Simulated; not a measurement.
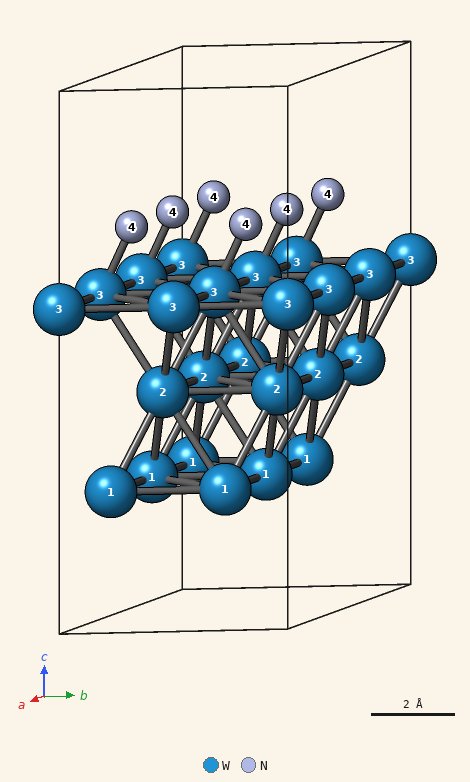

**Figure 1.** The input geometry (ball-and-stick view of the 3 × 2 repeat of the cell, with the vacuum cut short, seen slightly off an axis; atoms are numbered from 1 in the order of the input). An atom can appear more than once, as a periodic image.

## Run report: W$_{3}$N, geometry relaxation (part 1 of 2)

System: W$_{3}$N (slab, 4 atoms in the cell).
Method: DFT LDA, scalar-relativistic, plane waves, PAW, PAW set soft_1, no spin polarisation.

The structure derives from an entry of the Crystallography Open Database. The input holds or restrains some coordinates. Forces given for the steps count only the free coordinates. Figures and captions count atoms from 1; the log counts them from 0 in places.

The input
```yaml
crystal:
  lattice:
    - [2.8093052383, 0.0, 0.0]
    - [-1.4046526191, 2.4329297033, 0.0]
    - [0.0, 0.0, 20.1150044621]
  atoms:
    - { symbol: W, position: [0.6666666667, 0.3333333333, 0.1988565306] }
    - { symbol: W, position: [0.3333333333, 0.6666666667, 0.3135708647] }
    - { symbol: W, position: [0.0, 0.0, 0.4282874746] }
    - { symbol: "N", position: [0.1666666667, 0.3333333333, 0.5128015001] }
basis:
  ecutwfc: 420
kpoints:
  mp_grid: { grid: [12, 12, 1] }
hamiltonian:
  xc: lda
  pseudopotentials: { kind: paw, paw: { folder: soft_1 } }
scf:
  occupations: { method: gaussian, width: 0.1 }
output:
  forces: true
  eigenvalues: true
  write_density: true
  write_potential: true
  elf: true
  volumetric_format: npy
relax:
  adjacent_minimum: "off"
  f_tol: 0.025
  max_steps: 16
  constraints: [{ sites: [0, 1, 2] }, { sites: [3], fix: xy }]
efield:
  axis: 3
  dipole_correction: true
  ramp_width: 0.04
```

Run on 1 thread of Arm Neoverse V1, 24 GiB of memory available, shared host.

Launched with:
```bash
dft run input.yaml --threads 1 --pin off --max-ram 3072MiB --backend cpu --events-out ev --progress --plain --runs-dir out
```

Log
```
Warning: [file] the record states the generating functional pbe (its physics header spells it `PBE`), which answers neither for hamiltonian.xc's functional nor for the lda family's — results may be inconsistent (PPs are generated against a specific XC)
Warning: [file] the record states the generating functional pbe (its physics header spells it `PBE`), which answers neither for hamiltonian.xc's functional nor for the lda family's — results may be inconsistent (PPs are generated against a specific XC)
Engine: dft, aarch64-unknown-linux-gnu
Pseudopotentials: kind: paw
Pseudopotential: W, paw, valence charge 14, recommended cutoff 420 eV (normal), [file]
Pseudopotential: N, paw, valence charge 5, recommended cutoff 420 eV (normal), [file]
Functional definition: SPW92
  exchange = slater_x
  correlation = pw_c
Crystal: 4 atoms, lattice volume = 137.483 Å³
Basis set: ecut = 420 eV, 2719 PW (Γ)
Bands: 29, of which v1, the nominal top of the filled ones, is band 24 counted from 1 (23 counted from 0)
Symmetry: 2 space group operations
Space group: Cm (ITA 8), of the structure as read, at distance tolerance 5.2e-5 Å
k-points: 43 of 144 (time reversal used)
Non-local potential: W, projectors of the file, l = 0: 3, l = 1: 2, l = 2: 2, l = 3: 1
Non-local potential: N, projectors of the file, l = 0: 2, l = 1: 2, l = 2: 1
PAW form: soft (Blöchl's): semilocal exchange-correlation on the pseudo side does not see the compensation charge
PAW frozen core: W, regenerated for the run's functional, and the local potential with it (the file was generated under x = pbe(κ = 0.804, μ = 0.2195149727645171), c = pbe(β = 0.06672455060314922))
PAW frozen core: N, regenerated for the run's functional, and the local potential with it (the file was generated under x = pbe(κ = 0.804, μ = 0.2195149727645171), c = pbe(β = 0.06672455060314922))
PAW one-centre angular grid: W, 590 points (default); XC on 64 Gauss nodes
PAW one-centre angular grid: N, 110 points (default); XC on 64 Gauss nodes
Initial density: superposition of atomic densities (neutral atoms: chi_scale 0, normalization atom)
Initial wavefunctions: pseudopotential atomic-orbital guess
Functional: x = slater, c = lda
SCF iter   1: F=—  HF=-30762.570914 eV  |F-HF|=—  |Δ(HF+E_count)|=         —  Δρ=5.83e-2  dr2=1.68e1  ethr=3.10e-3  p=-0.000 e·Å  D=-3.07e-6 V/Å  ΔV_dip=0.00 eV  dr2_dipole=7.64e0  V_vac-E_F(+/−)=7.93/7.93 eV  ⟨swp⟩=7.9  Hψ=6379  notcnv=0
efield: sawtooth ramp at fractional position 0.8358 (placed from the atoms, in the widest stretch of the axis that holds none; the zero of the levels goes with the place), width 0.0400; the density the first Hamiltonian is built on has a dipole p = -0.000 e·Å; the dipole correction subtracts the counter field D = -3.07e-6 V/Å, which shifts the + side's vacuum level by +0.00 eV against the − side's; the planar-averaged density in the ramp window peaks in size at 2.2e-6 e/Å³
preconditioner: auto → LDOS  [metal: Δε(μ)=0.015 eV  Ē_g=5.871 eV  σ=0.100 eV  W_gap=0.08  n_scr=14 (ndim 8)  ℏωp=15.2 eV  f_vac=0.514  D(μ)=3.88/eV (n_scr^D=14)  β→1.0]
SCF iter   2: F=—  HF=-30761.498205 eV  |F-HF|=—  |Δ(HF+E_count)|=    1.07e0  Δρ=4.12e-2  dr2=6.94e0  ethr=3.10e-3  p=-0.158 e·Å  D=-2.08e-1 V/Å  ΔV_dip=4.18 eV  dr2_dipole=2.81e0  V_vac-E_F(+/−)=8.57/4.39 eV  ⟨swp⟩=3.7  Hψ=3278  notcnv=0  defer=16
SCF iter   3: F=—  HF=-30760.875329 eV  |F-HF|=—  |Δ(HF+E_count)|=   6.23e-1  Δρ=8.95e-3  dr2=4.42e-1  ethr=3.10e-3  p=-0.081 e·Å  D=-1.07e-1 V/Å  ΔV_dip=2.16 eV  dr2_dipole=5.15e-3  V_vac-E_F(+/−)=7.85/5.69 eV  ⟨swp⟩=3.4  Hψ=2830  notcnv=0  defer=21
SCF iter   4: F=—  HF=-30760.837491 eV  |F-HF|=—  |Δ(HF+E_count)|=   3.78e-2  Δρ=2.52e-3  dr2=2.31e-2  ethr=9.41e-4  p=-0.094 e·Å  D=-1.24e-1 V/Å  ΔV_dip=2.50 eV  dr2_dipole=3.56e-3  V_vac-E_F(+/−)=8.02/5.52 eV  ⟨swp⟩=2.0  Hψ=1866  notcnv=0  defer=27
SCF iter   5: F=—  HF=-30760.838024 eV  |F-HF|=—  |Δ(HF+E_count)|=   5.32e-4  Δρ=1.05e-3  dr2=2.21e-3  ethr=4.92e-5  p=-0.099 e·Å  D=-1.30e-1 V/Å  ΔV_dip=2.61 eV  dr2_dipole=2.74e-5  V_vac-E_F(+/−)=8.04/5.43 eV  ⟨swp⟩=2.3  Hψ=1881  notcnv=0  defer=27
SCF iter   6: F=—  HF=-30760.837675 eV  |F-HF|=—  |Δ(HF+E_count)|=   3.49e-4  Δρ=2.71e-4  dr2=4.43e-4  ethr=4.70e-6  p=-0.099 e·Å  D=-1.30e-1 V/Å  ΔV_dip=2.62 eV  dr2_dipole=1.27e-4  V_vac-E_F(+/−)=8.03/5.41 eV  ⟨swp⟩=3.0  Hψ=2500  notcnv=0  defer=27
SCF iter   7: F=—  HF=-30760.837670 eV  |F-HF|=—  |Δ(HF+E_count)|=   4.86e-6  Δρ=1.09e-4  dr2=3.43e-5  ethr=9.43e-7  p=-0.100 e·Å  D=-1.31e-1 V/Å  ΔV_dip=2.64 eV  dr2_dipole=7.86e-6  V_vac-E_F(+/−)=8.02/5.38 eV  ⟨swp⟩=2.2  Hψ=1919  notcnv=0  defer=27
SCF iter   8: F=-30760.837655 eV  HF=-30760.837666 eV  |F-HF|=1.06e-5  |Δ(HF+E_count)|=   4.02e-6  Δρ=3.57e-5  dr2=1.16e-5  ethr=3.32e-8  p=-0.100 e·Å  D=-1.32e-1 V/Å  ΔV_dip=2.65 eV  dr2_dipole=1.43e-6  V_vac-E_F(+/−)=8.02/5.37 eV  ⟨swp⟩=20.0  Hψ=13370  notcnv=0
SCF 1 converged in 8 iterations: F = -30760.837655 eV  dr2 = 1.16e-5
  greatest PAW one-centre occupation: 0.999 electrons in one spin orbital (limit 2), on the W atom at site 1 (counted from 0), in its partial waves of l = 0
relax step   1: F+E_penalty+E_count = -30760.83765509 eV  Δ(F+E_penalty+E_count) = +0.000e0 eV  max|allowed force component| = 3.837e0 eV/Å  Δτ_max = 0.0000 Å  (8 SCF iters, dr2 threshold 1.56e-5 eV, accepted)
Initial density: handed on by an earlier stage of this run
Initial wavefunctions: those handed on with the density
iter 1 solved again at ethr=2.05e-3 eV; its pass at ethr=3.10e-3 eV (dr2=9.64e-1 eV) is discarded
SCF iter   1: F=—  HF=-30761.269625 eV  |F-HF|=—  |Δ(HF+E_count)|=         —  Δρ=1.97e-2  dr2=9.95e-1  ethr=2.05e-3  p=-0.100 e·Å  D=-1.32e-1 V/Å  ΔV_dip=2.65 eV  dr2_dipole=2.76e-1  V_vac-E_F(+/−)=8.06/5.41 eV  ⟨swp⟩=1.2  Hψ=4654  notcnv=0  defer=23
efield: sawtooth ramp at fractional position 0.8358 (handed on by an earlier solve), width 0.0400; the density the first Hamiltonian is built on has a dipole p = -0.100 e·Å; the dipole correction subtracts the counter field D = -1.32e-1 V/Å, which shifts the + side's vacuum level by +2.65 eV against the − side's; the planar-averaged density in the ramp window peaks in size at 2.5e-6 e/Å³
preconditioner: auto → LDOS  [metal: Δε(μ)=0.010 eV  Ē_g=5.763 eV  σ=0.100 eV  W_gap=0.06  n_scr=14 (ndim 8)  ℏωp=15.2 eV  f_vac=0.530  D(μ)=3.97/eV (n_scr^D=14)  β→1.0]
SCF iter   2: F=—  HF=-30761.214631 eV  |F-HF|=—  |Δ(HF+E_count)|=   5.50e-2  Δρ=6.26e-3  dr2=8.92e-2  ethr=2.05e-3  p=-0.086 e·Å  D=-1.13e-1 V/Å  ΔV_dip=2.26 eV  dr2_dipole=5.11e-3  V_vac-E_F(+/−)=7.64/5.38 eV  ⟨swp⟩=2.4  Hψ=1954  notcnv=0  defer=23
SCF iter   3: F=—  HF=-30761.205828 eV  |F-HF|=—  |Δ(HF+E_count)|=   8.80e-3  Δρ=1.96e-3  dr2=1.56e-2  ethr=1.90e-4  p=-0.092 e·Å  D=-1.22e-1 V/Å  ΔV_dip=2.45 eV  dr2_dipole=1.76e-3  V_vac-E_F(+/−)=7.83/5.38 eV  ⟨swp⟩=2.6  Hψ=2298  notcnv=0  defer=26
SCF iter   4: F=—  HF=-30761.204154 eV  |F-HF|=—  |Δ(HF+E_count)|=   1.67e-3  Δρ=3.93e-4  dr2=5.86e-4  ethr=3.31e-5  p=-0.092 e·Å  D=-1.22e-1 V/Å  ΔV_dip=2.45 eV  dr2_dipole=9.03e-5  V_vac-E_F(+/−)=7.83/5.38 eV  ⟨swp⟩=2.4  Hψ=1900  notcnv=0  defer=25
SCF iter   5: F=—  HF=-30761.204114 eV  |F-HF|=—  |Δ(HF+E_count)|=   4.00e-5  Δρ=1.03e-4  dr2=3.53e-5  ethr=2.13e-7  p=-0.092 e·Å  D=-1.21e-1 V/Å  ΔV_dip=2.44 eV  dr2_dipole=3.19e-6  V_vac-E_F(+/−)=7.82/5.38 eV  ⟨swp⟩=19.3  Hψ=14756  notcnv=0
SCF iter   6: F=-30761.204112 eV  HF=-30761.204115 eV  |F-HF|=3.12e-6  |Δ(HF+E_count)|=   9.56e-7  Δρ=2.69e-5  dr2=3.98e-6  ethr=7.52e-8  p=-0.092 e·Å  D=-1.21e-1 V/Å  ΔV_dip=2.44 eV  dr2_dipole=1.21e-8  V_vac-E_F(+/−)=7.82/5.38 eV  ⟨swp⟩=15.0  Hψ=12240  notcnv=0
SCF 2 converged in 6 iterations: F = -30761.204112 eV  dr2 = 3.98e-6
relax step   2: F+E_penalty+E_count = -30761.20411219 eV  Δ(F+E_penalty+E_count) = -3.665e-1 eV  max|allowed force component| = 9.583e-1 eV/Å  Δτ_max = 0.1424 Å  (6 SCF iters, dr2 threshold 1.00e-4 eV, accepted)
SCF iter   1: F=—  HF=-30761.222710 eV  |F-HF|=—  |Δ(HF+E_count)|=         —  Δρ=5.20e-3  dr2=4.98e-2  ethr=1.59e-3  p=-0.092 e·Å  D=-1.21e-1 V/Å  ΔV_dip=2.44 eV  dr2_dipole=1.03e-2  V_vac-E_F(+/−)=7.83/5.39 eV  ⟨swp⟩=2.3  Hψ=2260  notcnv=0  defer=24
efield: sawtooth ramp at fractional position 0.8358 (handed on by an earlier solve), width 0.0400; the density the first Hamiltonian is built on has a dipole p = -0.092 e·Å; the dipole correction subtracts the counter field D = -1.21e-1 V/Å, which shifts the + side's vacuum level by +2.44 eV against the − side's; the planar-averaged density in the ramp window peaks in size at 1.7e-6 e/Å³
preconditioner: auto → LDOS  [metal: Δε(μ)=0.031 eV  Ē_g=5.806 eV  σ=0.100 eV  W_gap=0.17  n_scr=14 (ndim 8)  ℏωp=15.2 eV  f_vac=0.533  D(μ)=4.16/eV (n_scr^D=14)  β→1.0]
SCF iter   2: F=—  HF=-30761.219230 eV  |F-HF|=—  |Δ(HF+E_count)|=   3.48e-3  Δρ=1.52e-3  dr2=3.29e-3  ethr=1.06e-4  p=-0.085 e·Å  D=-1.12e-1 V/Å  ΔV_dip=2.26 eV  dr2_dipole=3.12e-6  V_vac-E_F(+/−)=7.65/5.39 eV  ⟨swp⟩=2.0  Hψ=2127  notcnv=0  defer=25
SCF iter   3: F=—  HF=-30761.218645 eV  |F-HF|=—  |Δ(HF+E_count)|=   5.84e-4  Δρ=4.49e-4  dr2=6.31e-4  ethr=7.00e-6  p=-0.088 e·Å  D=-1.16e-1 V/Å  ΔV_dip=2.34 eV  dr2_dipole=4.68e-5  V_vac-E_F(+/−)=7.73/5.39 eV  ⟨swp⟩=3.0  Hψ=2455  notcnv=0  defer=25
SCF iter   4: F=—  HF=-30761.218551 eV  |F-HF|=—  |Δ(HF+E_count)|=   9.46e-5  Δρ=1.15e-4  dr2=2.41e-5  ethr=1.22e-7  p=-0.088 e·Å  D=-1.16e-1 V/Å  ΔV_dip=2.34 eV  dr2_dipole=1.61e-7  V_vac-E_F(+/−)=7.73/5.39 eV  ⟨swp⟩=18.6  Hψ=14689  notcnv=0
SCF iter   5: F=-30761.218546 eV  HF=-30761.218547 eV  |F-HF|=1.32e-6  |Δ(HF+E_count)|=   3.83e-6  Δρ=2.85e-5  dr2=2.21e-6  ethr=5.12e-8  p=-0.088 e·Å  D=-1.16e-1 V/Å  ΔV_dip=2.33 eV  dr2_dipole=1.19e-8  V_vac-E_F(+/−)=7.72/5.39 eV  ⟨swp⟩=15.7  Hψ=12568  notcnv=0
SCF 3 converged in 5 iterations: F = -30761.218546 eV  dr2 = 2.21e-6
relax step   3: F+E_penalty+E_count = -30761.21854570 eV  Δ(F+E_penalty+E_count) = -1.443e-2 eV  max|allowed force component| = 2.517e-1 eV/Å  Δτ_max = 0.0390 Å  (5 SCF iters, dr2 threshold 5.74e-5 eV, accepted)
SCF iter   1: F=—  HF=-30761.219649 eV  |F-HF|=—  |Δ(HF+E_count)|=         —  Δρ=9.64e-4  dr2=1.54e-3  ethr=3.87e-5  p=-0.088 e·Å  D=-1.16e-1 V/Å  ΔV_dip=2.33 eV  dr2_dipole=3.20e-4  V_vac-E_F(+/−)=7.72/5.39 eV  ⟨swp⟩=2.0  Hψ=2134  notcnv=0
efield: sawtooth ramp at fractional position 0.8358 (handed on by an earlier solve), width 0.0400; the density the first Hamiltonian is built on has a dipole p = -0.088 e·Å; the dipole correction subtracts the counter field D = -1.16e-1 V/Å, which shifts the + side's vacuum level by +2.33 eV against the − side's; the planar-averaged density in the ramp window peaks in size at 1.7e-6 e/Å³
preconditioner: auto → LDOS  [metal: Δε(μ)=0.015 eV  Ē_g=5.780 eV  σ=0.100 eV  W_gap=0.08  n_scr=14 (ndim 8)  ℏωp=15.2 eV  f_vac=0.532  D(μ)=4.21/eV (n_scr^D=14)  β→1.0]
SCF iter   2: F=—  HF=-30761.219518 eV  |F-HF|=—  |Δ(HF+E_count)|=   1.31e-4  Δρ=3.02e-4  dr2=1.27e-4  ethr=3.28e-6  p=-0.089 e·Å  D=-1.17e-1 V/Å  ΔV_dip=2.36 eV  dr2_dipole=1.85e-7  V_vac-E_F(+/−)=7.75/5.39 eV  ⟨swp⟩=2.0  Hψ=2023  notcnv=0
SCF iter   3: F=—  HF=-30761.219508 eV  |F-HF|=—  |Δ(HF+E_count)|=   9.59e-6  Δρ=8.85e-5  dr2=2.23e-5  ethr=2.69e-7  p=-0.089 e·Å  D=-1.17e-1 V/Å  ΔV_dip=2.35 eV  dr2_dipole=1.49e-6  V_vac-E_F(+/−)=7.74/5.39 eV  ⟨swp⟩=3.0  Hψ=2481  notcnv=0
SCF iter   4: F=-30761.219504 eV  HF=-30761.219505 eV  |F-HF|=7.35e-7  |Δ(HF+E_count)|=   3.42e-6  Δρ=2.33e-5  dr2=9.50e-7  ethr=8.43e-9  p=-0.089 e·Å  D=-1.17e-1 V/Å  ΔV_dip=2.35 eV  dr2_dipole=1.25e-8  V_vac-E_F(+/−)=7.74/5.39 eV  ⟨swp⟩=17.3  Hψ=12708  notcnv=0
SCF 4 converged in 4 iterations: F = -30761.219504 eV  dr2 = 9.50e-7
relax step   4: F+E_penalty+E_count = -30761.21950390 eV  Δ(F+E_penalty+E_count) = -9.582e-4 eV  max|allowed force component| = 6.367e-3 eV/Å  Δτ_max = 0.0075 Å  (4 SCF iters, dr2 threshold 3.96e-6 eV, accepted)
iter 1 solved again at ethr=2.02e-9 eV; its pass at ethr=3.10e-3 eV (dr2=9.50e-7 eV) is discarded
SCF iter   1: F=—  HF=-30761.219505 eV  |F-HF|=—  |Δ(HF+E_count)|=         —  Δρ=2.33e-5  dr2=9.50e-7  ethr=2.02e-9  p=-0.089 e·Å  D=-1.17e-1 V/Å  ΔV_dip=2.35 eV  dr2_dipole=1.24e-8  V_vac-E_F(+/−)=7.74/5.39 eV  ⟨swp⟩=1.0  Hψ=3526  notcnv=0
efield: sawtooth ramp at fractional position 0.8358 (handed on by an earlier solve), width 0.0400; the density the first Hamiltonian is built on has a dipole p = -0.089 e·Å; the dipole correction subtracts the counter field D = -1.17e-1 V/Å, which shifts the + side's vacuum level by +2.35 eV against the − side's; the planar-averaged density in the ramp window peaks in size at 1.7e-6 e/Å³
preconditioner: auto → LDOS  [metal: Δε(μ)=0.017 eV  Ē_g=5.782 eV  σ=0.100 eV  W_gap=0.10  n_scr=14 (ndim 8)  ℏωp=15.2 eV  f_vac=0.532  D(μ)=4.20/eV (n_scr^D=14)  β→1.0]
SCF iter   2: F=—  HF=-30761.219504 eV  |F-HF|=—  |Δ(HF+E_count)|=   1.39e-7  Δρ=1.21e-5  dr2=2.26e-7  ethr=2.02e-9  p=-0.089 e·Å  D=-1.17e-1 V/Å  ΔV_dip=2.35 eV  dr2_dipole=3.06e-9  V_vac-E_F(+/−)=7.74/5.39 eV  ⟨swp⟩=2.6  Hψ=2167  notcnv=0
SCF iter   3: F=-30761.219504 eV  HF=-30761.219504 eV  |F-HF|=1.13e-8  |Δ(HF+E_count)|=   1.77e-8  Δρ=1.84e-6  dr2=1.88e-8  ethr=2.13e-10  p=-0.089 e·Å  D=-1.17e-1 V/Å  ΔV_dip=2.35 eV  dr2_dipole=3.62e-10  V_vac-E_F(+/−)=7.74/5.39 eV  ⟨swp⟩=12.4  Hψ=10379  notcnv=0
SCF 5 converged in 3 iterations: F = -30761.219504 eV  dr2 = 1.88e-8
relax step   5: F+E_penalty+E_count = -30761.21950446 eV  Δ(F+E_penalty+E_count) = -5.678e-7 eV  max|allowed force component| = 4.999e-3 eV/Å  Δτ_max = 0.0000 Å  (3 SCF iters, accepted)
```

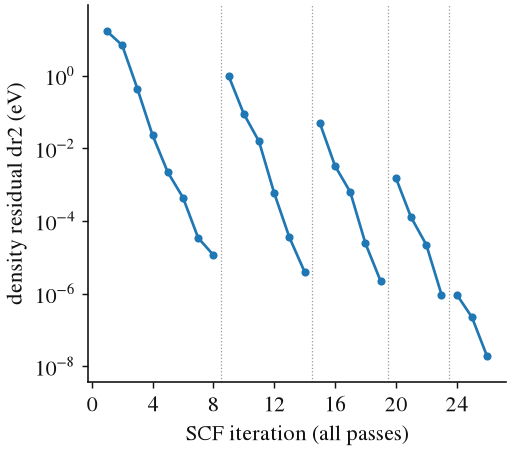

**Figure 2.** Convergence of the self-consistent field: density residual dr2 against the SCF iteration. The dotted lines part the SCF passes of the relaxation: geometry steps, rejected trials and re-solves on a re-selected basis. The 5 passes take 3 to 8 iterations each, 26 in all.

The LDA relaxation behind this (4 atoms in its input) took 2.1 min of wall time on one thread of Arm Neoverse V1. The machine was shared, and the program was a development build.
